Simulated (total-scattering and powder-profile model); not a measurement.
# Ripples and resolution in the pair distribution function of Ru₂Si

Ru₂Si, orthorhombic, space group Pnma (No. 62), with a = 5.274 Å, b = 4.010 Å and c = 7.398 Å (computed by DFT). G(r) was computed from the structure for X-rays, with the data cut at Q = 8, 16 and 22 Å⁻¹.

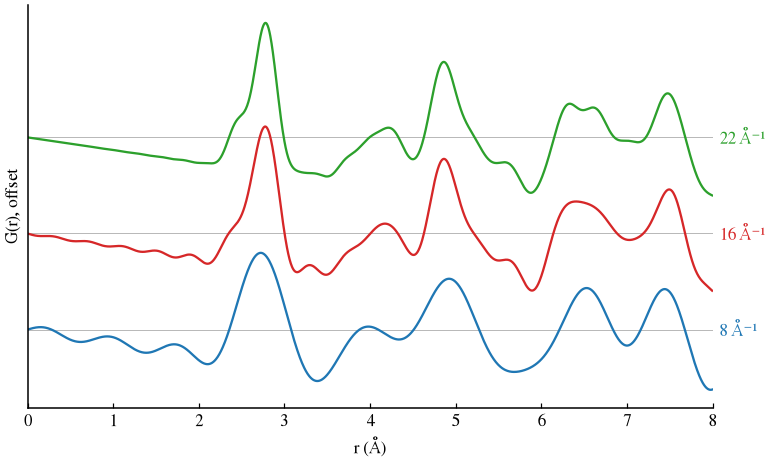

Two distances can be told apart only if they differ by about π/Q_max, which is 0.39 Å at 8 Å⁻¹ and 0.14 Å at 22 Å⁻¹. Thermal motion sets another limit: the pairs at the first distance alone give a peak about 0.27 Å wide, however far the data go. The cut also leaves ripples around every peak, with a period of about 2π/Q_max, 0.79 Å in the lowest curve. They are no distances, though they look like small peaks. Whether Ru₂Si takes this structure at room conditions isn't tested here.
